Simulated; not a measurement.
## Co5O4: single-point calculation (part 1 of 2)

The run: single-point calculation of Co5O4 (slab, 9 atoms in the cell). Method and program: DFT PBEsol, scalar-relativistic, plane waves, PAW, spin-polarised.

The structure derives from an entry of the Crystallography Open Database. It belongs to a series of runs on one base structure; here: (1 1 1) slab cut from the bulk. Figures and captions count atoms from 1; the log counts them from 0 in places.

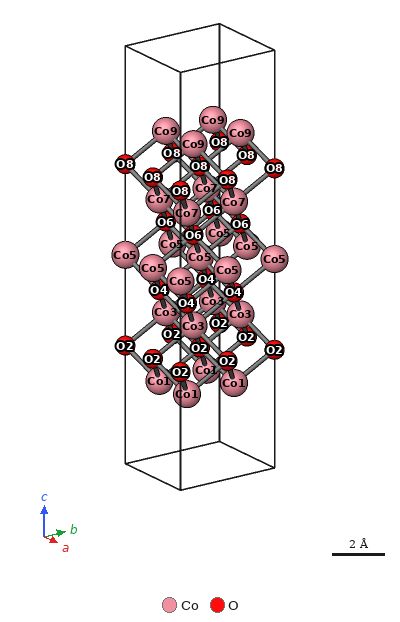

**Figure 1.** The structure (ball-and-stick view of the 2 × 2 repeat of the cell, with the vacuum cut short, seen slightly off an axis; atoms are numbered from 1 in the order of the input). Near neighbours in the crystal (not all of them lie inside the picture): Co has 3 O at 2.08 Å; O has 6 Co at 2.08 Å; Co has 6 O at 2.08 Å.

**The input**
```yaml
crystal:
  lattice:
    - [2.9464519615, 0.0, 0.0]
    - [-1.4732259807, 2.5517022497, 0.0]
    - [0.0, 0.0, 24.6230718097]
  atoms:
    - { symbol: Co, position: [0.6666666667, 0.3333333333, 0.3045923782], spin: 2.57 }
    - { symbol: O, position: [0.0, 0.0, 0.3534442836], spin: 0.32 }
    - { symbol: Co, position: [0.3333333333, 0.6666666667, 0.4022961891], spin: 2.57 }
    - { symbol: O, position: [0.6666666667, 0.3333333333, 0.4511480945], spin: 0.32 }
    - { symbol: Co, position: [0.0, 0.0, 0.5], spin: 2.57 }
    - { symbol: O, position: [0.3333333333, 0.6666666667, 0.5488519055], spin: 0.32 }
    - { symbol: Co, position: [0.6666666667, 0.3333333333, 0.5977038109], spin: 2.57 }
    - { symbol: O, position: [0.0, 0.0, 0.6465557164], spin: 0.32 }
    - { symbol: Co, position: [0.3333333333, 0.6666666667, 0.6954076218], spin: 2.57 }
basis:
  ecutwfc: 420
kpoints:
  mp_grid: { grid: [12, 12, 1] }
hamiltonian:
  xc: pbesol
scf:
  occupations: { method: gaussian, width: 0.1 }
output:
  forces: true
  stress: true
  eigenvalues: true
  populations: true
magnetization:
  spin_polarized: true
efield:
  axis: 3
  dipole_correction: true
  ramp_width: 0.04
```

Hardware: 1 thread of Intel Xeon (Granite Rapids), 32 GiB of memory available, shared host.

Launched with:
```bash
dft run input.yaml --threads 1 --pin off --max-ram 2560MiB --backend cpu --events-out ev --progress --plain --runs-dir out
```

**What the program printed**
```
Engine: dft, x86_64-unknown-linux-gnu
Pseudopotentials: kind: paw
Pseudopotential: Co, paw, valence charge 17, recommended cutoff 420 eV (normal), Co.paw
Pseudopotential: O, paw, valence charge 6, recommended cutoff 420 eV (normal), O.paw
Functional definition: PBEsol
  exchange = pbesol_x
  correlation = pbesol_c
Crystal: 9 atoms, lattice volume = 185.128 Å³
Basis set: ecut = 420 eV, 3551 PW (Γ), exchange–correlation on 40×40×360 points (8 copies of the dense FFT grid, shifted against one another)
Bands: 74, of which v1, the nominal top of the filled ones, is band 55 counted from 1 (54 counted from 0)
Symmetry: 6 space group operations
k-points: 19 of 144 (time reversal used)
Non-local potential: Co, projectors of the file, l = 0: 3, l = 1: 2, l = 2: 3, l = 3: 1
Non-local potential: O, projectors of the file, l = 0: 2, l = 1: 2, l = 2: 1
PAW form: soft (Blöchl's): semilocal exchange-correlation on the pseudo side does not see the compensation charge
PAW frozen core: Co, regenerated for the run's functional, and the local potential with it (the file was generated under x = pbe(κ = 0.804, μ = 0.2195149727645171), c = pbe(β = 0.06672455060314922))
PAW frozen core: O, regenerated for the run's functional, and the local potential with it (the file was generated under x = pbe(κ = 0.804, μ = 0.2195149727645171), c = pbe(β = 0.06672455060314922))
PAW one-centre angular grid: Co, 590 points (default); XC on 64 Gauss nodes
PAW one-centre angular grid: O, 110 points (default); XC on 64 Gauss nodes
Initial density: superposition of atomic densities (neutral atoms: chi_scale 0, normalization atom)
Starting moments: Σ|m| = 14.13 μB on 9 of 9 sites
Initial wavefunctions: pseudopotential atomic-orbital guess
Functional: x = pbesol(κ = 0.804, μ = 0.12345679012345678), c = pbesol(β = 0.046)
iter 1 solved again at ethr=2.17e-3 eV; its pass at ethr=3.10e-3 eV (dr2=2.37e0 eV) is discarded
SCF iter   1: F=—  HF=-27686.405471 eV  |F-HF|=—  |Δ(HF+E_count)|=         —  Δρ=3.29e-2 (↑2.78e-2 ↓3.29e-2)  dr2=2.36e0  dr2_m=9.99e-1  M=13.728 μB ∫|m|=13.859 μB  β_m=1.00  ethr=2.17e-3  p=0.000 e·Å  D=3.22e-13 V/Å  ΔV_dip=-0.00 eV  dr2_dipole=1.70e-9  V_vac-E_F(+/−)=5.64/5.64 eV  ⟨swp⟩=2.2  Hψ=15224  notcnv=0
Mixer restart at iter 1: flushing history
efield: sawtooth ramp at fractional position 0.9800 (placed from the atoms, in the widest stretch of the axis that holds none; the zero of the levels goes with the place), width 0.0400; the density the first Hamiltonian is built on has a dipole p = 0.000 e·Å; the dipole correction subtracts the counter field D = 3.22e-13 V/Å, which shifts the + side's vacuum level by -0.00 eV against the − side's; the planar-averaged density in the ramp window peaks in size at 2.0e-5 e/Å³
preconditioner: auto → LDOS  [metal: Δε(μ)=0.002 eV  Ē_g=10.337 eV  σ=0.100 eV  W_gap=0.01  n_scr=36 (ndim 8)  ℏωp=22.7 eV  f_vac=0.482  D(μ)=19.23/eV (n_scr^D=236)]
spin=Collinear: LDOS preconditioning applied to the charge; magnetization (m = ρ↑ − ρ↓) channel mixes plain (no charge-response kernel on spin).
SCF iter   2: F=—  HF=-27692.237853 eV  |F-HF|=—  |Δ(HF+E_count)|=    5.83e0  Δρ=1.40e-2 (↑1.40e-2 ↓1.35e-2)  dr2=1.11e0  dr2_m=1.38e-2  M=13.548 μB ∫|m|=13.843 μB  β_m=0.37  ethr=2.16e-3  p=-0.000 e·Å  D=-8.24e-7 V/Å  ΔV_dip=0.00 eV  dr2_dipole=2.10e-9  V_vac-E_F(+/−)=5.44/5.44 eV  ⟨swp⟩=3.0  Hψ=5104  notcnv=0  defer=34
density mixer auto → msr1: a metal under ldos (density of states about μ 3.58 of a free-electron gas's, 36 screened modes)
SCF iter   3: F=—  HF=-27696.928658 eV  |F-HF|=—  |Δ(HF+E_count)|=    4.69e0  Δρ=1.48e-2 (↑1.48e-2 ↓8.20e-3)  dr2=2.56e-1  dr2_m=1.34e-1  M=13.354 μB ∫|m|=13.758 μB  β_m=0.67  ethr=1.02e-3  p=-0.000 e·Å  D=-8.72e-7 V/Å  ΔV_dip=0.00 eV  dr2_dipole=8.24e-12  V_vac-E_F(+/−)=5.25/5.25 eV  ⟨swp⟩=2.1  Hψ=4878  notcnv=0  defer=310
SCF iter   4: F=—  HF=-27698.794373 eV  |F-HF|=—  |Δ(HF+E_count)|=    1.87e0  Δρ=4.10e-3 (↑4.10e-3 ↓3.75e-3)  dr2=4.21e-2  dr2_m=8.56e-3  M=13.316 μB ∫|m|=13.697 μB  β_m=0.79  ethr=2.35e-4  p=-0.000 e·Å  D=-3.04e-7 V/Å  ΔV_dip=0.00 eV  dr2_dipole=1.67e-10  V_vac-E_F(+/−)=5.11/5.11 eV  ⟨swp⟩=2.1  Hψ=5044  notcnv=0  defer=306
SCF iter   5: F=—  HF=-27698.917491 eV  |F-HF|=—  |Δ(HF+E_count)|=   1.23e-1  Δρ=2.96e-3 (↑1.38e-3 ↓2.96e-3)  dr2=1.67e-2  dr2_m=3.49e-3  M=13.336 μB ∫|m|=13.744 μB  β_m=0.71  ethr=3.87e-5  p=0.000 e·Å  D=9.81e-7 V/Å  ΔV_dip=-0.00 eV  dr2_dipole=7.12e-11  V_vac-E_F(+/−)=5.02/5.02 eV  ⟨swp⟩=2.9  Hψ=6079  notcnv=0  defer=309
SCF iter   6: F=—  HF=-27698.913308 eV  |F-HF|=—  |Δ(HF+E_count)|=   4.18e-3  Δρ=6.02e-4 (↑4.94e-4 ↓6.02e-4)  dr2=3.79e-4  dr2_m=3.75e-4  M=13.343 μB ∫|m|=13.747 μB  β_m=0.83  ethr=1.53e-5  p=0.000 e·Å  D=2.30e-7 V/Å  ΔV_dip=-0.00 eV  dr2_dipole=2.56e-11  V_vac-E_F(+/−)=5.03/5.03 eV  ⟨swp⟩=2.6  Hψ=5333  notcnv=0  defer=307
SCF iter   7: F=—  HF=-27698.913771 eV  |F-HF|=—  |Δ(HF+E_count)|=   4.64e-4  Δρ=3.75e-4 (↑3.75e-4 ↓1.63e-4)  dr2=2.54e-4  dr2_m=5.03e-5  M=13.350 μB ∫|m|=13.754 μB  β_m=0.76  ethr=3.48e-7  p=0.000 e·Å  D=2.24e-7 V/Å  ΔV_dip=-0.00 eV  dr2_dipole=2.13e-11  V_vac-E_F(+/−)=5.02/5.02 eV  ⟨swp⟩=2.7  Hψ=5349  notcnv=0  defer=307
SCF iter   8: F=—  HF=-27698.913688 eV  |F-HF|=—  |Δ(HF+E_count)|=   8.28e-5  Δρ=1.92e-4 (↑8.12e-5 ↓1.92e-4)  dr2=5.01e-5  dr2_m=1.46e-5  M=13.350 μB ∫|m|=13.753 μB  β_m=0.75  ethr=2.33e-7  p=0.000 e·Å  D=4.23e-8 V/Å  ΔV_dip=-0.00 eV  dr2_dipole=7.64e-13  V_vac-E_F(+/−)=5.02/5.02 eV  ⟨swp⟩=2.2  Hψ=4792  notcnv=0  defer=306
SCF iter   9: F=—  HF=-27698.913689 eV  |F-HF|=—  |Δ(HF+E_count)|=   1.17e-7  Δρ=6.79e-5 (↑2.28e-5 ↓6.79e-5)  dr2=2.62e-6  dr2_m=2.39e-6  M=13.351 μB ∫|m|=13.754 μB  β_m=0.88  ethr=4.59e-8  p=0.000 e·Å  D=7.17e-8 V/Å  ΔV_dip=-0.00 eV  dr2_dipole=6.84e-13  V_vac-E_F(+/−)=5.02/5.02 eV  ⟨swp⟩=2.4  Hψ=4552  notcnv=0  defer=307
SCF iter  10: F=—  HF=-27698.913692 eV  |F-HF|=—  |Δ(HF+E_count)|=   3.89e-6  Δρ=4.87e-5 (↑8.67e-6 ↓4.87e-5)  dr2=3.16e-6  dr2_m=9.98e-7  M=13.350 μB ∫|m|=13.753 μB  β_m=0.94  ethr=2.40e-9  p=0.000 e·Å  D=3.77e-8 V/Å  ΔV_dip=-0.00 eV  dr2_dipole=9.60e-15  V_vac-E_F(+/−)=5.02/5.02 eV  ⟨swp⟩=2.7  Hψ=5105  notcnv=0  defer=307
SCF iter  11: F=—  HF=-27698.913694 eV  |F-HF|=—  |Δ(HF+E_count)|=   1.69e-6  Δρ=2.96e-5 (↑9.50e-6 ↓2.96e-5)  dr2=1.12e-6  dr2_m=3.88e-7  M=13.350 μB ∫|m|=13.753 μB  β_m=0.97  ethr=2.40e-9  p=0.000 e·Å  D=2.24e-8 V/Å  ΔV_dip=-0.00 eV  dr2_dipole=2.97e-13  V_vac-E_F(+/−)=5.02/5.02 eV  ⟨swp⟩=2.0  Hψ=4806  notcnv=0  defer=307
SCF iter  12: F=—  HF=-27698.913695 eV  |F-HF|=—  |Δ(HF+E_count)|=   3.58e-7  Δρ=1.79e-5 (↑9.61e-6 ↓1.79e-5)  dr2=4.76e-7  dr2_m=1.39e-7  M=13.350 μB ∫|m|=13.753 μB  β_m=0.98  ethr=1.03e-9  p=-0.000 e·Å  D=-9.25e-9 V/Å  ΔV_dip=0.00 eV  dr2_dipole=2.59e-14  V_vac-E_F(+/−)=5.02/5.02 eV  ⟨swp⟩=2.5  Hψ=5055  notcnv=0  defer=307
SCF iter  13: F=—  HF=-27698.913695 eV  |F-HF|=—  |Δ(HF+E_count)|=   5.90e-8  Δρ=6.29e-6 (↑3.10e-6 ↓6.29e-6)  dr2=9.21e-8  dr2_m=1.31e-8  M=13.350 μB ∫|m|=13.753 μB  β_m=0.89  ethr=4.37e-10  p=0.000 e·Å  D=2.50e-8 V/Å  ΔV_dip=-0.00 eV  dr2_dipole=3.60e-13  V_vac-E_F(+/−)=5.02/5.02 eV  ⟨swp⟩=2.9  Hψ=5483  notcnv=0  defer=307
SCF iter  14: F=-27698.913695 eV  HF=-27698.913695 eV  |F-HF|=5.28e-8  |Δ(HF+E_count)|=   3.54e-8  Δρ=4.39e-6 (↑2.37e-6 ↓4.39e-6)  dr2=6.32e-8  dr2_m=4.68e-9  M=13.350 μB ∫|m|=13.753 μB  ethr=8.45e-11  p=-0.000 e·Å  D=-1.20e-8 V/Å  ΔV_dip=0.00 eV  dr2_dipole=2.56e-12  V_vac-E_F(+/−)=5.02/5.02 eV  ⟨swp⟩=12.5  Hψ=16005  notcnv=0
SCF 1 converged in 14 iterations: F = -27698.913695 eV  dr2 = 6.32e-8
  greatest PAW one-centre occupation: 1.004 electrons in one spin orbital (limit 2), on the Co atom at site 2 (counted from 0), in its partial waves of l = 1
```

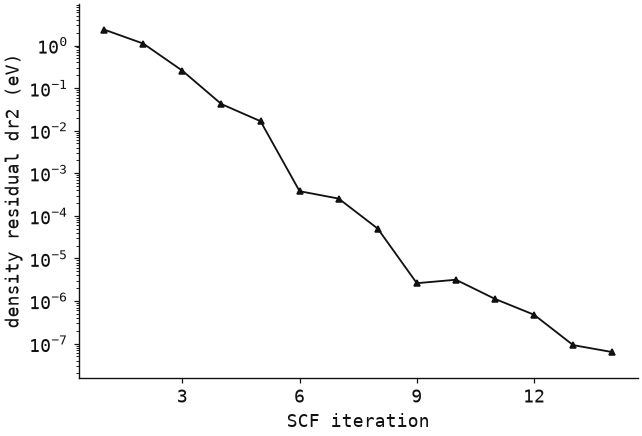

**Figure 2.** Convergence of the self-consistent field: density residual dr2 against the SCF iteration. The residual falls almost steadily, with no more than small rises.

```
WARN: an SCF from ferrimagnetic starting moments (2.57, 0.32, -2.57, 0.32, 2.57, 0.32, -2.57, 0.32, 2.57 Bohr magnetons, atom by atom) was not made, by what the run has read of turns of its moments that order reads lower: the deck asks for what bars it, or types moments that do (magnetization.spin_polarized, in the input reference, names some of the keys), or the run goes by scf.lower_state_search: light, the default, which as a rule tries one only behind a close that has lost an order of both signs, or on which an open d or half-filled 4f shell of a PAW file has lost a moment that was set nearer to Hund's than to what is left; or, under a Hubbard U, one that names an f shell that the input leaves bare beside given moments, or a larger moment for a shell of low spin that is given one. standard, with a start from the atoms, tries one behind each close (in a relaxation, ahead of its steps or at their end). To set out from that order, type those moments (crystal.atoms[].spin; where shells were raised to Hund's moment, beside crystal.symmetry.detect: false) under scf.lower_state_search: light. The bands of the close that named these starting moments, or of the one ahead of a search that led to it (under cold or Methfessel-Paxton smearing those of the Gaussian ahead of it) read a cost of -1723.55 meV for the turn to them, carried on from a small turn (-1723.55 by the pairs of d shells alone)
SCF converged after 14 iterations
Magnetization: 13.3503 μB (61.1752 up, 47.8248 down)
Absolute magnetization: 13.7530 μB (∫|ρ↑−ρ↓|, with the PAW one-centre terms)
Spin contamination: 0.1521 ħ² per cell (⟨S²⟩ above its minimum at these occupations)
Per-site moments (μB) at R_I (Å): [(2.1778314386465905, 0.8594256666382646), (0.3082622126449278, 0.8594256666382646), (2.42029567492717, 0.8594256666382644), (0.33660607277738996, 0.8594256666382644), (2.459177322611772, 0.85942566722468), (0.3366060646562944, 0.8594256666382649), (2.420295292726691, 0.8594256666382649), (0.308262223345426, 0.8594256666382649), (2.1778311405496282, 0.8594256666382649)]
Free energy (F): -27698.913695 eV
Harris-Foulkes:  -27698.913695 eV  (|F-HF|=5.28e-8)
Internal energy: -27698.812988 eV  (E = F + TS)
E sigma→0 (E₀):  -27698.863341 eV
Entropy (-TS):   -0.100706 eV (-11.190 meV/atom)
Fermi energy:    4.398990 eV
Dipole field:    D = -0.000002 V/Å  (p = -0.000002 e·Å, saw-weighted, corrected)
```

The PBEsol single point behind this (9 atoms in its input) took 54 s (wall time) on one thread of Intel Xeon 6975P-C (Granite Rapids). The machine was shared, and the program was a development build.
